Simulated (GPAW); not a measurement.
**Se K ELNES/XANES of RbCo2Se2 (I4/mmm) from DFT**

What does one-electron theory with a core hole give for the Se K edge of RbCo2Se2 (I4/mmm)?

Main program and level: GPAW 26.7.0; X-ray absorption from dipole matrix elements to empty bands, plane-wave PAW LDA.

## Step 1: The starting structure

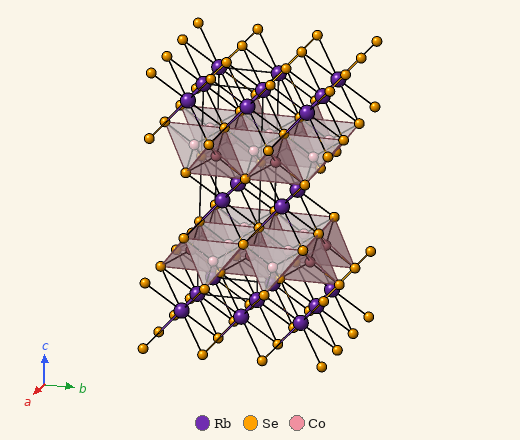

The starting structure, seen slightly off an axis (rubidium purple, selenium orange, cobalt pink). 2×2×1 cells are drawn. This picture shows the conventional cell, with its axes. Some periodic images of atoms are drawn too.

As a file:

```cif
data_structure
_symmetry_space_group_name_H-M 'P 1'
_symmetry_Int_Tables_number 1
_cell_length_a 7.5059
_cell_length_b 7.5059
_cell_length_c 7.5059
_cell_angle_alpha 149.747
_cell_angle_beta 149.747
_cell_angle_gamma 43.314
_cell_volume 107.06
loop_
_atom_site_label
_atom_site_type_symbol
_atom_site_fract_x
_atom_site_fract_y
_atom_site_fract_z
_atom_site_occupancy
Rb1 Rb 0.00000 0.00000 0.00000 1
Se2 Se 0.65592 0.65592 0.00000 1
Se3 Se 0.34408 0.34408 0.00000 1
Co4 Co 0.25000 0.75000 0.50000 1
Co5 Co 0.75000 0.25000 0.50000 1
```

## Step 2: The field without a hole

The ground state comes first: it tells whether the system has a gap, which decides how the excited electron is treated.

The input, scf.py:

```python
import numpy as np
from ase import Atoms
from ase.parallel import parprint, paropen
from gpaw import GPAW, PW, FermiDirac, Mixer, MixerDif, setup_paths
from gpaw.test import gen
setup_paths.insert(0, '.')
gen('Se', name='nch1s', xcname='LDA', corehole=(1, 0, 0), write_xml=True)
from gpaw.mpi import world
world.barrier()

atoms = Atoms('RbSe2Co2',
    cell=[[-1.958715, 1.958715, 6.976112],
     [1.958715, -1.958715, 6.976112],
     [1.958715, 1.958715, -6.976112]],
    scaled_positions=[[0, 0, 0],
     [0.655915, 0.655915, 0],
     [0.344085, 0.344085, 0],
     [0.25, 0.75, 0.5],
     [0.75, 0.25, 0.5]],
    magmoms=[0.0, 0.0, 0.0, 3.0, -3.0],
    pbc=True)
atoms.calc = calc = GPAW(legacy_gpaw=True, mode=PW(430, force_complex_dtype=True), xc='LDA', setups={1: 'nch1s'},
    kpts={'size': (5, 5, 5), 'gamma': True}, occupations=FermiDirac(0.05),
    charge=0, mixer=MixerDif(0.05, 8, 50), maxiter=150,
    convergence={'density': 0.0001, 'eigenstates': 1e-6}, txt='scf.txt')
energy = atoms.get_potential_energy() + calc.get_reference_energy()
ef = calc.get_fermi_level()
out = dict(energy=energy, fermi=ef, forces=atoms.get_forces().tolist(), magmoms=atoms.get_magnetic_moments().tolist())
parprint(f'all-electron energy {energy:.4f} eV, Fermi level {ef:.4f} eV')
ev = np.array([[calc.get_eigenvalues(k, s) for k in range(len(calc.get_ibz_k_points()))] for s in range(calc.get_number_of_spins())])
out['homo'], out['lumo'], out['counts'] = ev[ev < ef].max(), ev[ev > ef].min(), sorted(set((ev < ef).sum((0, 2)).tolist()))
out['filled'] = (ev[:, 0] < ef).sum(1).tolist()
import json
with paropen('out.json', 'w') as f:
    json.dump(out, f)
```

The run is started by

```sh
$ OMP_NUM_THREADS=1 mpirun -n 4 gpaw python scf.py
```

Numbers of over 12 decimals in the logs are rounded to 6 here.

The log of the run:

```text
Input parameters:
  convergence: {density: 0.0001,
                eigenstates: 1e-06}
  kpts: {gamma: True,
         size: (5, 5, 5)}
  maxiter: 150
  mixer: {backend: pulay,
          beta: 0.05,
          method: difference,
          nmaxold: 8,
          weight: 50}
  mode: {ecut: 430.0,
         force_complex_dtype: True,
         name: pw}
  occupations: {fixmagmom: False,
                name: fermi-dirac,
                width: 0.05}
  setups: {1: nch1s}

Initialize ...

[... PAW data sets ...]

Reference energy: -288717.637394  # eV

Spin-polarized calculation.
Initial magnetic moment: 0.000000

[... convergence settings ...]
Symmetries present (total): 4
  [... symmetry matrices ...]

125 k-points: 5 x 5 x 5 Monkhorst-Pack grid
27 k-points in the irreducible part of the Brillouin zone
       k-points in crystal coordinates                weights
   0:     0.00000000    0.00000000    0.00000000          1/125
   1:     0.20000000   -0.20000000   -0.20000000          2/125
   2:     0.20000000   -0.20000000    0.00000000          4/125
   3:     0.20000000   -0.20000000    0.20000000          2/125
   4:     0.20000000    0.00000000   -0.20000000          4/125
   5:     0.20000000    0.00000000    0.00000000          4/125
   6:     0.20000000    0.20000000   -0.20000000          2/125
   7:     0.40000000   -0.40000000   -0.40000000          2/125
   8:     0.40000000   -0.40000000   -0.20000000          4/125
   9:     0.40000000   -0.40000000    0.00000000          4/125
          ...
  26:     0.40000000    0.40000000    0.40000000          8/125

Wave functions: Plane wave expansion
  Cutoff energy: 430.000 eV
  Number of coefficients (min, max): 2156, 2195
  Pulay-stress correction: 0.000000 eV/Ang^3 (de/decut=0.000000)
  Using FFTW library
  Wavefunction extrapolation:
    Improved wavefunction reuse through dual PAW basis

Occupation numbers: Fermi-Dirac:
  width: 0.0500  # eV

Eigensolver
   Davidson(niter=2)

Densities:
  Coarse grid: 36*36*36 grid
  Fine grid: 72*72*72 grid
  Total Charge: 0.000000

Density mixing:
  Method: difference
  Backend: pulay
  Linear mixing parameter: 0.05
  old densities: 8
  Width of damping distribution: 1.1
  Damping of long wavelength oscillations: 50

[... Hamiltonian set-up ...]
Number of atoms: 5
Number of atomic orbitals: 31
Number of bands in calculation: 28
Number of valence electrons: 39
Bands to converge: occupied

... initialized

Initializing position-dependent things.

Density initialized from atomic densities
Creating initial wave functions:
  28 bands from LCAO basis set

       Se

       Se
         Co
            Co

       Rb

Atomic positions and initial magnetic moments

Positions:
   0 Rb     0.000000    0.000000    0.000000    ( 0.0000,  0.0000,  0.0000)
   1 Se     0.000000   -0.000000    9.151473    ( 0.0000,  0.0000,  0.0000)
   2 Se     0.000000   -0.000000    4.800751    ( 0.0000,  0.0000,  0.0000)
   3 Co     1.958715    0.000000    3.488056    ( 0.0000,  0.0000,  3.0000)
   4 Co    -0.000000    1.958715    3.488056    ( 0.0000,  0.0000, -3.0000)

Unit cell:
           periodic     x           y           z      points  spacing
  1. axis:    yes   -1.958715    1.958715    6.976112    36     0.1048
  2. axis:    yes    1.958715   -1.958715    6.976112    36     0.1048
  3. axis:    yes    1.958715    1.958715   -6.976112    36     0.0769

  Lengths:   7.505949   7.505949   7.505949
  Angles:  149.746526 149.746526  43.313603

Effective grid spacing dv^(1/3) = 0.1319

iter:   1   -30.527496                   -0.0000
iter:   2   -30.641899   -0.55  -1.25    +0.0000
iter:   3   -30.180421   -0.57  -1.33    -0.0000
iter:   4   -30.183515   -2.05  -1.53    +0.0000
iter:   5   -30.266131   -1.54  -1.53    +0.0000
iter:   6   -30.261957   -1.07  -1.70    +0.0000
iter:   7   -30.438433   -1.67  -1.70    +0.0000
iter:   8   -30.068425   -1.31  -1.59    -0.0000
iter:   9   -30.030905   -3.17  -2.12    -0.0000
iter:  10   -30.022274   -2.79  -2.48    -0.0000
iter:  11   -30.021034c  -3.22  -2.49    -0.0000
iter:  12   -30.023460c  -3.86  -2.98    -0.0000
iter:  13   -30.029878c  -3.83  -3.45    -0.0000
iter:  14   -30.040331c  -3.44  -3.32    -0.0000
iter:  15   -30.058320   -2.70  -3.16    -0.0000
iter:  16   -30.065998   -2.67  -2.88    -0.0000
iter:  17   -30.067489c  -3.10  -2.77    -0.0000
iter:  18   -30.067937c  -3.63  -2.75    -0.0000
iter:  19   -30.068327c  -3.86  -2.74    -0.0000
[...]
iter:  29   -30.066300c  -5.70  -3.62    -0.0000
iter:  30   -30.066298c  -5.86  -3.67    -0.0000
iter:  31   -30.066294c  -5.59  -3.77    -0.0000
iter:  32   -30.066273c  -6.50c -3.85    -0.0000
iter:  33   -30.066270c  -6.28c -4.04c   -0.0000

Converged after 33 iterations.

Dipole moment: (-0.000000, 0.000000, -0.000000) |e|*Ang

Total magnetic moment: (0.000000, 0.000000, -0.000000)
Local magnetic moments:
   0 Rb ( 0.000000,  0.000000, -0.000000)
   1 Se ( 0.000000,  0.000000, -0.000000)
   2 Se ( 0.000000,  0.000000, -0.000000)
   3 Co ( 0.000000,  0.000000,  0.000115)
   4 Co ( 0.000000,  0.000000, -0.000116)

Energy contributions relative to reference atoms: (reference = -288717.637394)

Kinetic:        +35.420781
Potential:      -29.797529
External:        +0.000000
XC:             -35.960665
Entropy (-ST):   -0.065645
Local:           +0.303965
SIC:             +0.000000
--------------------------
Free energy:    -30.099092
Extrapolated:   -30.066270

Spin contamination: 0.000129 electrons
Showing only first 2 kpts
                      Up                     Down
 Kpt  Band  Eigenvalues  Occupancy  Eigenvalues  Occupancy
  0    17      5.97100    1.00000      5.97100    1.00000
  0    18      6.44103    0.96836      6.44103    0.96836
  0    19      7.17831    0.00001      7.17831    0.00001
  0    20      7.64355    0.00000      7.64355    0.00000

  1    17      5.32417    1.00000      5.32417    1.00000
  1    18      6.56261    0.72899      6.56261    0.72900
  1    19      7.02073    0.00028      7.02073    0.00028
  1    20      7.03307    0.00022      7.03307    0.00022

Fermi level: 6.61208

No gap
No difference between direct/indirect transitions

Forces in eV/Ang:
  0 Rb    0.00000    0.00000    0.00000
  1 Se    0.00000    0.00000    0.71220
  2 Se    0.00000    0.00000   -0.71220
  3 Co    0.00000    0.00000   -0.00000
  4 Co    0.00000    0.00000    0.00000
Scalar-relativistic atomic LDA calculation for Se (Selenium, Z=34)
Core hole in 1s state (1s occupation: 2.0)
600 radial gridpoints.
|------------------------------------------------|
|------------------------------------------------|
[... the atom generator's iteration count ...]

Energy contributions:
-------------------------
Kinetic:    +2473.673807
XC:           -84.568572
Potential:  -4815.191637
-------------------------
Total:      -2426.086403

state      eigenvalue         ekin         rmax
-----------------------------------------------
1s^2.0 :  -458.454063   585.610500        0.029
2s^2.0 :   -58.944272   113.958427        0.165
2p^6.0 :   -51.926385   111.024402        0.132
3s^2.0 :    -7.811225    26.858720        0.503
3p^6.0 :    -5.612216    24.321149        0.500
3d^10.0:    -1.962010    19.216000        0.451
4s^2.0 :    -0.642093     3.714776        1.502
4p^4.0 :    -0.244602     2.288913        1.798
-----------------------------------------------
(units: Bohr and Hartree)

Generating PAW setup
Kinetic energy of the core from tauc = 2487.595922257786
Cutoffs:
rc(s)=1.600
rc(p)=1.900
rc(d)=1.600
rc(vbar)=1.440
rc(comp)=1.600
rc(nct)=1.900

Kinetic energy of the core states: 2457.088603
Charge: 0.0
Core electrons: 28.0
Valence electrons: 6.0
Pseudo-core charge: 1.089569
Shape function alpha=3.906
Pseudo-electron charge 7.390631
state    eigenvalue         norm
--------------------------------
4s(2) :    -0.642093     1.095786
*s    :     0.357907
4p(4) :    -0.244602     1.027373
*p    :     0.755398
*d    :     0.000000
--------------------------------

Diagonalizing with gridspacing h=0.050

state   all-electron     PAW
-------------------------------
4s:      -0.642093    -0.642657
4p:      -0.244602    -0.244988
*d:                    0.040490
*f:                    0.073581
-------------------------------
all-electron energy -288747.7037 eV, Fermi level 6.6121 eV
```

It took 64 s on 4 MPI ranks of Intel Xeon Platinum 8488C (Sapphire Rapids), shared host; peak memory 0.42 GiB.

The mesh shows no gap, so the system is treated as a metal and the core electron is put at the Fermi level (neutral cell).

## Step 3: Supercell without a hole, the energy reference

The photon energy needs a difference of total energies, so the cell and mesh of the coming hole run are first run without a hole.

Edit scf.py of step 2 so:

```diff
@@ -10,15 +10,20 @@
 
-atoms = Atoms('RbSe2Co2',
-    cell=[[-1.958715, 1.958715, 6.976112],
-     [1.958715, -1.958715, 6.976112],
-     [1.958715, 1.958715, -6.976112]],
+atoms = Atoms('Rb2Se4Co4',
+    cell=[[3.91743, -3.91743, 0],
+     [3.91743, 3.91743, 0],
+     [-1.958715, 1.958715, 6.976112]],
     scaled_positions=[[0, 0, 0],
-     [0.655915, 0.655915, 0],
-     [0.344085, 0.344085, 0],
-     [0.25, 0.75, 0.5],
-     [0.75, 0.25, 0.5]],
-    magmoms=[0.0, 0.0, 0.0, 3.0, -3.0],
+     [0.5, 0.5, 0],
+     [0.655915, 0, 0.31183],
+     [0.155915, 0.5, 0.31183],
+     [0.344085, 0, 0.68817],
+     [0.844085, 0.5, 0.68817],
+     [0.5, 0.25, 0.5],
+     [0, 0.75, 0.5],
+     [0, 0.25, 0.5],
+     [0.5, 0.75, 0.5]],
+    magmoms=[0.0, 0.0, 0.0, 0.0, 0.0, 0.0, 3.0, 3.0, -3.0, -3.0],
     pbc=True)
-atoms.calc = calc = GPAW(legacy_gpaw=True, mode=PW(430, force_complex_dtype=True), xc='LDA', setups={1: 'nch1s'},
-    kpts={'size': (5, 5, 5), 'gamma': True}, occupations=FermiDirac(0.05),
+atoms.calc = calc = GPAW(legacy_gpaw=True, mode=PW(430, force_complex_dtype=True), xc='LDA', setups={2: 'nch1s'},
+    kpts={'size': (3, 3, 3), 'gamma': True}, occupations=FermiDirac(0.1),
     charge=0, mixer=MixerDif(0.05, 8, 50), maxiter=150,
```

The log of the run:

```text
Input parameters:
  convergence: {density: 0.0001,
                eigenstates: 1e-06}
  kpts: {gamma: True,
         size: (3, 3, 3)}
  maxiter: 150
  mixer: {backend: pulay,
          beta: 0.05,
          method: difference,
          nmaxold: 8,
          weight: 50}
  mode: {ecut: 430.0,
         force_complex_dtype: True,
         name: pw}
  occupations: {fixmagmom: False,
                name: fermi-dirac,
[...]
warnings.warn('Using symmetrized grid: ({},{},{}).\n'.format(*N_c))
<dir> UserWarning: Using symmetrized grid: (36,27,36).

  warnings.warn('Using symmetrized grid: ({},{},{}).\n'.format(*N_c))
<dir> UserWarning: Initial realspace grid (27,27,36) inconsistent with symmetries.
  warnings.warn(
<dir> UserWarning: Using symmetrized grid: (36,27,36).

  warnings.warn('Using symmetrized grid: ({},{},{}).\n'.format(*N_c))
all-electron energy -577495.4530 eV, Fermi level 6.5874 eV
[key lines of the parts left out:]
Converged after 20 iterations.
Dipole moment: (-0.000000, 0.000000, 0.000000) |e|*Ang
Free energy:    -60.390220
Fermi level: 6.58742
```

Run time: 37 s. Hardware: 4 MPI ranks; peak memory 0.3 GiB.

Reference energy: -577495.453 eV with the cores included.

(Continued in part 2 of 3.)

[Banner, clock and machine lines of the logs are left out without a mark of their own.]

[Logs are printed without paths, hosts, clocks, repeated set-up lines and the standing remarks that a program may print on its own settings, such as how far it seeks lower states.]

[Hosts, paths, dates, database ids (printed as entryN), source tags and the programs' standing remarks are cut or masked in the printed files.]

[Lists of maxima count a maximum above −3 eV only where it reaches 4 % of the highest in the window and stands out from its surroundings by 2 % of it (1.5 % where it reaches 55 %); shoulders and weaker maxima are passed over, and of the rest the first, up to two pre-edge ones and the few strongest are named.]
